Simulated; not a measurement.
**Geometry relaxation of CrSb4 (part 1 of 3)**

CrSb4 (C2/c, 10 atoms in the cell), computed with DFT PBEsol, scalar-relativistic, plane waves, PAW, spin-polarised.

The structure was made by swapping elements on the sites of another compound; it need not be a known phase. It belongs to a series of runs on one base structure; here: Mo -> Cr, P -> Sb on all its sites, cell and atoms relaxed. Figures and captions count atoms from 1; the log counts them from 0 in places.

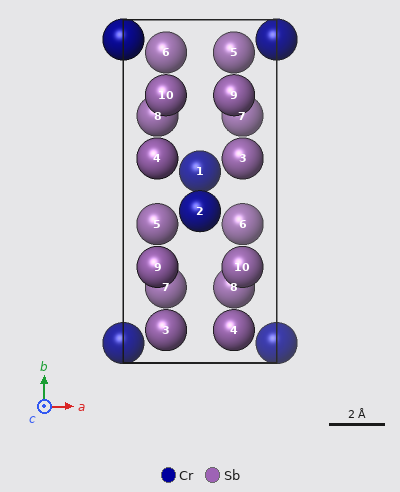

Figure 1. The starting structure (spheres-only view of the cell 2 times as large as that of the calculation, set on its symmetry axes, along the c axis; atoms are numbered from 1 in the order of the input). An atom can appear more than once, as a periodic image.

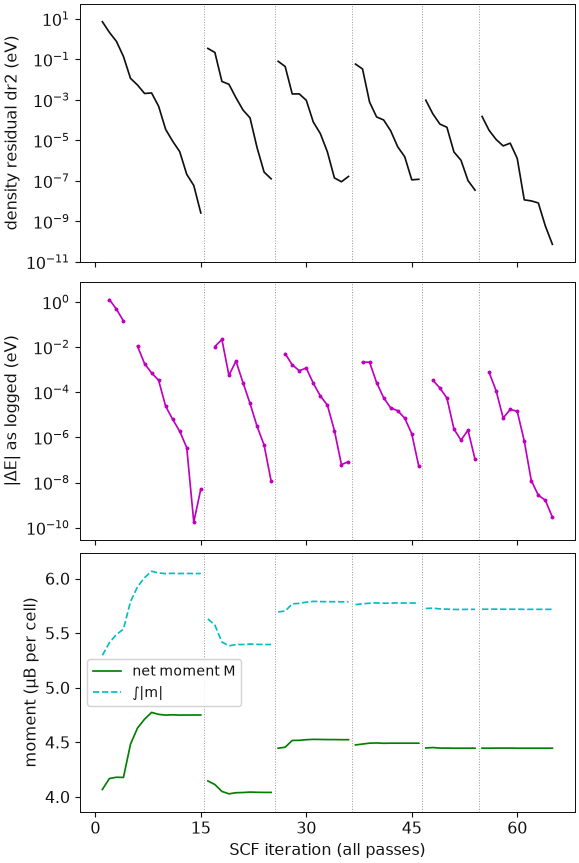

Figure 2. Convergence of the self-consistent field: density residual dr2, size of the energy change and magnetic moment against the SCF iteration. The dotted lines part the SCF passes of the relaxation: geometry steps, rejected trials and re-solves on a re-selected basis. The 6 passes take 8 to 15 iterations each, 65 in all. The net moment goes from 4.1 to 4.4 μB per cell.

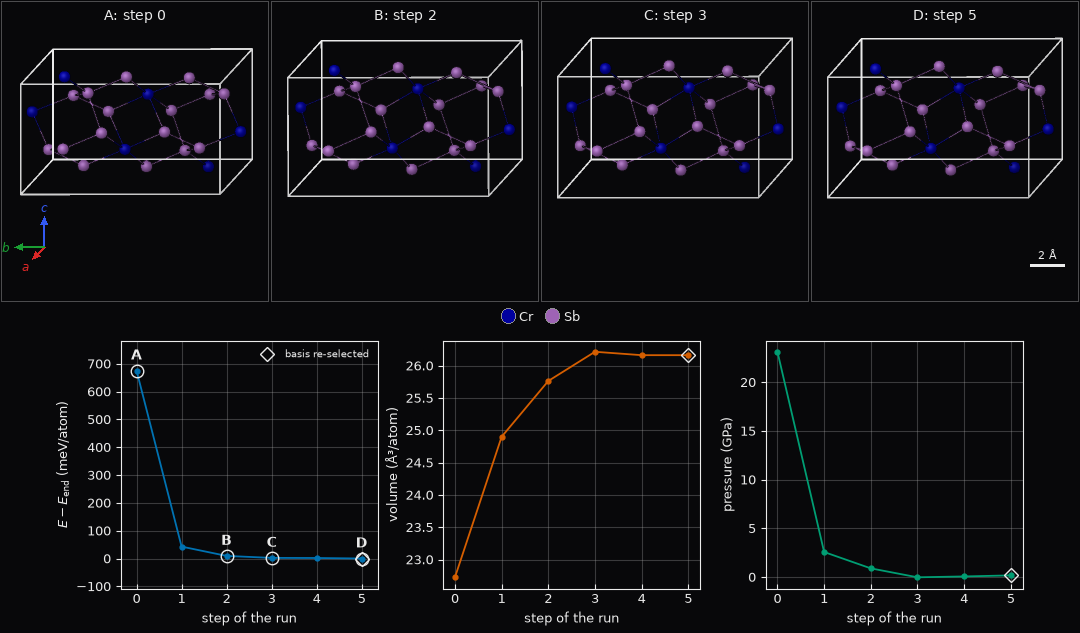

Figure 3. Frames of the relaxation (ball-and-stick view of the cell 2 times as large as that of the calculation, set on its symmetry axes, seen at an oblique angle) above the curves, on which the letters mark them (the first geometry is step 0 here and step 1 in the log).

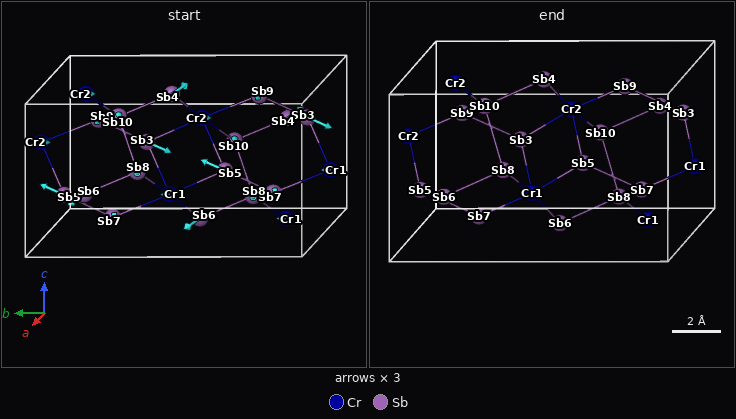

Figure 4. Before (left) and after (right) the relaxation, at one scale (ball-and-stick view of the cell 2 times as large as that of the calculation, set on its symmetry axes, seen at an oblique angle). The teal arrows give the displacements (without the part carried along by the change of the cell), magnified 3 times. The largest moves relative to the cell, 0.40 Å, are those of Sb3, Sb4, Sb5 and Sb6. By element the largest moves are Sb 0.40 Å, Cr 0.15 Å. Cell: a 5.960 → 6.261 Å (+5.0 %), b 12.514 → 12.608 Å (+0.8 %), c 6.506 → 7.123 Å (+9.5 %), β 110.5° → 111.5°. Volume +15.1 %. Among the contacts that change: Sb3–Sb4 2.473 → 2.948 Å, Sb3–Sb9 2.512 → 2.898 Å, Sb7–Sb9 2.493 → 2.846 Å, Sb7–Sb8 2.493 → 2.806 Å. Among the angles that change: Sb3–Cr1–Sb4 160.3° → 180.0°, Sb3–Cr1–Sb5 98.1° → 83.2°, Cr1–Sb6–Cr2 81.9° → 96.8°. The space group stays C2/c (No. 15). After 4 geometry steps the energy has fallen by 673 meV per atom. The largest force component goes from 4.9 to 0.038 eV/Å. The pressure goes from 23.13 to 0.17 GPa. A last SCF at the same geometry on a re-selected plane-wave basis shifts the energy by −1.8 meV per atom. (Atoms are counted from 1 in the order of the input.)

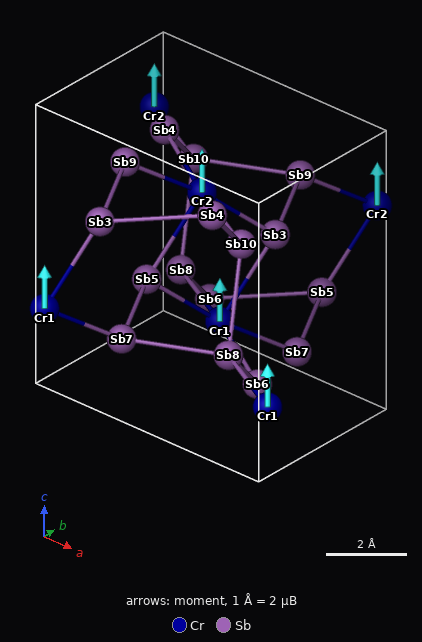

Figure 5. Magnetic moments of the sites as teal arrows (ball-and-stick view of the cell 2 times as large as that of the calculation, set on its symmetry axes, seen slightly off an axis; atoms are numbered from 1 in the order of the input); small moments hardly show. The run is collinear, so the axis drawn is arbitrary. Site moments: Cr1, Cr2 (2.25 μB). They are counted near the atoms and needn't add up to the moment of the cell.

The input that produced these results follows, with the program's output.

Input:
```yaml
crystal:
  lattice:
    - [2.9802414376, -6.2570973416, 0.0054429659]
    - [2.9802414376, 6.2570973416, 0.0054429659]
    - [-2.2903822349, 0.0, 6.0890922374]
  atoms:
    - { symbol: Cr, position: [0.9420458154, 0.0579541846, 0.25], spin: 2.71 }
    - { symbol: Cr, position: [0.0579541846, 0.9420458154, 0.75], spin: 2.71 }
    - { symbol: Sb, position: [0.182953997, 0.3741936483, 0.6819998543] }
    - { symbol: Sb, position: [0.6258063517, 0.817046003, 0.8180001457] }
    - { symbol: Sb, position: [0.817046003, 0.6258063517, 0.3180001457] }
    - { symbol: Sb, position: [0.3741936483, 0.182953997, 0.1819998543] }
    - { symbol: Sb, position: [0.0568821512, 0.4973146811, 0.1900550195] }
    - { symbol: Sb, position: [0.5026853189, 0.9431178488, 0.3099449805] }
    - { symbol: Sb, position: [0.9431178488, 0.5026853189, 0.8099449805] }
    - { symbol: Sb, position: [0.4973146811, 0.0568821512, 0.6900550195] }
basis:
  ecutwfc: 420
kpoints:
  mp_grid: { grid: [4, 4, 4] }
hamiltonian:
  xc: pbesol
scf:
  occupations: { method: gaussian, width: 0.1 }
output:
  forces: true
  stress: true
  eigenvalues: true
  populations: true
magnetization:
  spin_polarized: true
relax:
  adjacent_minimum: "off"
  f_tol: 0.05
  max_steps: 60
  cell: { stress_tol: 0.5 }
```

Launch command:
```bash
dft run input.yaml --threads 2 --pin off --max-ram 5120MiB --backend cpu --events-out ev --progress --plain --runs-dir out
```

The program's output:
```
Engine: dft, x86_64-unknown-linux-gnu
Pseudopotentials: kind: paw
Pseudopotential: Cr, paw, valence charge 14, recommended cutoff 420 eV (normal), Cr.paw
Pseudopotential: Sb, paw, valence charge 15, recommended cutoff 420 eV (normal), Sb.paw
Functional definition: PBEsol
  exchange = pbesol_x
  correlation = pbesol_c
Crystal: 10 atoms, lattice volume = 227.251 Å³
Basis set: ecut = 420 eV, 4415 PW (Γ), exchange–correlation on 96×96×90 points (8 copies of the dense FFT grid, shifted against one another)
Bands: 93, of which v1, the nominal top of the filled ones, is band 74 counted from 1 (73 counted from 0)
Symmetry: 4 space group operations
Space group: C2/c (ITA 15), of the structure as read, at distance tolerance 6.1e-5 Å
Magnetic group: BNS 15.85 (UNI 92), of the structure as read, at distance tolerance 6.1e-5 Å
k-points: 24 of 64
Non-local potential: Cr, projectors of the file, l = 0: 3, l = 1: 2, l = 2: 3, l = 3: 1
Non-local potential: Sb, projectors of the file, l = 0: 2, l = 1: 2, l = 2: 2, l = 3: 2
PAW form: soft (Blöchl's): semilocal exchange-correlation on the pseudo side does not see the compensation charge
PAW frozen core: Cr, regenerated for the run's functional, and the local potential with it (the file was generated under x = pbe(κ = 0.804, μ = 0.2195149727645171), c = pbe(β = 0.06672455060314922))
PAW frozen core: Sb, regenerated for the run's functional, and the local potential with it (the file was generated under x = pbe(κ = 0.804, μ = 0.2195149727645171), c = pbe(β = 0.06672455060314922))
PAW one-centre angular grid: Cr, 590 points (default); XC on 64 Gauss nodes
PAW one-centre angular grid: Sb, 590 points (default); XC on 64 Gauss nodes
Initial density: superposition of atomic densities (chi_scale 0.1, normalization cell)
Starting moments: Σ|m| = 5.42 μB on 2 of 10 sites
Initial wavefunctions: pseudopotential atomic-orbital guess
Functional: x = pbesol(κ = 0.804, μ = 0.12345679012345678), c = pbesol(β = 0.046)
SCF iter   1: F=—  HF=-57956.859954 eV  |F-HF|=—  |Δ(HF+E_count)|=         —  Δρ=3.54e-2 (↑3.54e-2 ↓2.44e-2)  dr2=7.30e0  dr2_m=1.77e-1  M=4.069 μB ∫|m|=5.298 μB  β_m=0.30  ethr=3.10e-3  ⟨swp⟩=7.7  Hψ=18289  notcnv=0  defer=5
Mixer restart at iter 1: flushing history
preconditioner: auto → Kerker (q_TF=auto, 2.540 Å⁻¹)  [metal: Δε(μ)=0.011 eV  Ē_g=8.497 eV  σ=0.100 eV  W_gap=0.06  n_scr=66 (ndim 8)  ℏωp=17.8 eV  f_vac=0.000  D(μ)=6.68/eV (n_scr^D=48)]
spin=Collinear: Kerker preconditioning applied to the charge; magnetization (m = ρ↑ − ρ↓) channel mixes plain (no charge-response kernel on spin).
SCF iter   2: F=—  HF=-57955.573485 eV  |F-HF|=—  |Δ(HF+E_count)|=    1.29e0  Δρ=1.63e-2 (↑1.63e-2 ↓1.51e-2)  dr2=2.18e0  dr2_m=5.54e-2  M=4.169 μB ∫|m|=5.414 μB  β_m=0.42  ethr=3.10e-3  ⟨swp⟩=2.6  Hψ=9460  notcnv=0  defer=524
SCF iter   3: F=—  HF=-57955.089921 eV  |F-HF|=—  |Δ(HF+E_count)|=   4.84e-1  Δρ=8.20e-3 (↑8.20e-3 ↓7.64e-3)  dr2=7.81e-1  dr2_m=2.06e-2  M=4.181 μB ∫|m|=5.488 μB  β_m=0.71  ethr=1.47e-3  ⟨swp⟩=2.0  Hψ=5318  notcnv=0  defer=524
SCF iter   4: F=—  HF=-57954.945200 eV  |F-HF|=—  |Δ(HF+E_count)|=   1.45e-1  Δρ=2.46e-3 (↑2.46e-3 ↓1.60e-3)  dr2=1.40e-1  dr2_m=1.31e-3  M=4.179 μB ∫|m|=5.538 μB  β_m=0.85  ethr=5.28e-4  ⟨swp⟩=2.1  Hψ=5739  notcnv=0  defer=517
SCF iter   5: F=—  HF=-57954.923805 eV  |F-HF|=—  |Δ(HF+E_count)|=         —  Δρ=4.29e-3 (↑2.84e-3 ↓4.29e-3)  dr2=1.17e-2  dr2_m=2.52e-2  M=4.484 μB ∫|m|=5.790 μB  β_m=0.85  ethr=9.45e-5  ⟨swp⟩=2.1  Hψ=5724  notcnv=0  defer=512
Mixer restart at iter 5: flushing history
SCF iter   6: F=—  HF=-57954.934806 eV  |F-HF|=—  |Δ(HF+E_count)|=   1.10e-2  Δρ=2.68e-3 (↑2.53e-3 ↓2.68e-3)  dr2=5.46e-3  dr2_m=1.35e-2  M=4.632 μB ∫|m|=5.926 μB  β_m=0.61  ethr=7.89e-6  ⟨swp⟩=2.5  Hψ=8267  notcnv=0  defer=507
SCF iter   7: F=—  HF=-57954.932935 eV  |F-HF|=—  |Δ(HF+E_count)|=   1.87e-3  Δρ=3.94e-4 (↑3.00e-4 ↓3.94e-4)  dr2=2.09e-3  dr2_m=1.90e-5  M=4.713 μB ∫|m|=6.009 μB  β_m=0.74  ethr=3.69e-6  ⟨swp⟩=2.0  Hψ=8353  notcnv=0  defer=507
SCF iter   8: F=—  HF=-57954.932218 eV  |F-HF|=—  |Δ(HF+E_count)|=   7.17e-4  Δρ=1.05e-3 (↑1.05e-3 ↓2.23e-4)  dr2=2.22e-3  dr2_m=6.17e-4  M=4.775 μB ∫|m|=6.068 μB  β_m=0.66  ethr=1.41e-6  ⟨swp⟩=2.0  Hψ=8063  notcnv=0  defer=507
SCF iter   9: F=—  HF=-57954.932559 eV  |F-HF|=—  |Δ(HF+E_count)|=   3.41e-4  Δρ=3.68e-4 (↑3.68e-4 ↓9.22e-5)  dr2=4.89e-4  dr2_m=5.90e-5  M=4.757 μB ∫|m|=6.052 μB  β_m=0.83  ethr=1.41e-6  ⟨swp⟩=2.0  Hψ=7940  notcnv=0  defer=507
SCF iter  10: F=—  HF=-57954.932583 eV  |F-HF|=—  |Δ(HF+E_count)|=   2.40e-5  Δρ=1.24e-4 (↑1.24e-4 ↓9.90e-5)  dr2=3.53e-5  dr2_m=2.27e-5  M=4.750 μB ∫|m|=6.046 μB  β_m=0.92  ethr=3.30e-7  ⟨swp⟩=2.0  Hψ=5043  notcnv=0  defer=507
SCF iter  11: F=—  HF=-57954.932577 eV  |F-HF|=—  |Δ(HF+E_count)|=   6.32e-6  Δρ=9.11e-5 (↑9.11e-5 ↓4.48e-5)  dr2=9.16e-6  dr2_m=9.08e-6  M=4.753 μB ∫|m|=6.049 μB  β_m=0.96  ethr=2.38e-8  ⟨swp⟩=2.0  Hψ=6794  notcnv=0  defer=507
SCF iter  12: F=—  HF=-57954.932575 eV  |F-HF|=—  |Δ(HF+E_count)|=   1.86e-6  Δρ=2.15e-5 (↑2.15e-5 ↓8.17e-6)  dr2=2.80e-6  dr2_m=1.09e-7  M=4.750 μB ∫|m|=6.047 μB  β_m=0.98  ethr=6.19e-9  ⟨swp⟩=1.8  Hψ=4880  notcnv=0  defer=507
SCF iter  13: F=—  HF=-57954.932575 eV  |F-HF|=—  |Δ(HF+E_count)|=   3.51e-7  Δρ=4.00e-6 (↑2.79e-6 ↓4.00e-6)  dr2=2.12e-7  dr2_m=1.24e-9  M=4.751 μB ∫|m|=6.048 μB  β_m=0.99  ethr=1.89e-9  ⟨swp⟩=2.0  Hψ=5189  notcnv=0  defer=507
SCF iter  14: F=—  HF=-57954.932575 eV  |F-HF|=—  |Δ(HF+E_count)|=  1.75e-10  Δρ=3.37e-6 (↑3.37e-6 ↓8.82e-7)  dr2=6.00e-8  dr2_m=4.22e-9  M=4.751 μB ∫|m|=6.047 μB  β_m=0.99  ethr=1.44e-10  ⟨swp⟩=1.5  Hψ=4737  notcnv=0  defer=507
SCF iter  15: F=-57954.932575 eV  HF=-57954.932575 eV  |F-HF|=2.24e-9  |Δ(HF+E_count)|=   5.17e-9  Δρ=5.57e-7 (↑5.57e-7 ↓4.45e-7)  dr2=2.64e-9  dr2_m=1.68e-11  M=4.751 μB ∫|m|=6.047 μB  ethr=4.05e-11  ⟨swp⟩=10.3  Hψ=18967  notcnv=0
SCF 1 converged in 15 iterations: F = -57954.932575 eV  dr2 = 2.64e-9
  greatest PAW one-centre occupation: 1.000 electrons in one spin orbital (limit 2), on the Cr atom at site 1 (counted from 0), in its partial waves of l = 0
relax step   1: F+E_penalty+E_count = -57954.93257453 eV  Δ(F+E_penalty+E_count) = +0.000e0 eV  max|allowed force component| = 4.916e0 eV/Å  Δτ_max = 0.0000 Å  P = +23.128 GPa  Ω = 227.251 Å³  (15 SCF iters, dr2 threshold 1.00e-7 eV, accepted)
Crystal: 10 atoms, lattice volume = 248.994 Å³
Basis set: ecut = 420 eV, 4845 PW (Γ), exchange–correlation on 96×96×90 points (8 copies of the dense FFT grid, shifted against one another)
Initial density: handed on by an earlier stage of this run
Starting moments: Σ|m| = 5.42 μB on 2 of 10 sites; this step starts from the density that it was given
Initial wavefunctions: those handed on with the density
iter 1 solved again at ethr=2.44e-4 eV; its pass at ethr=3.10e-3 eV (dr2=3.61e-1 eV) is discarded
```

Time and hardware: the PBEsol cell relaxation behind this (10 atoms in its input) needed 4.4 min of wall time on 2 threads of Intel Xeon Platinum 8259CL (Skylake/Cascade Lake), with a peak memory of 1.3 GiB. The host was shared, so the time is rough. The program was a development build.
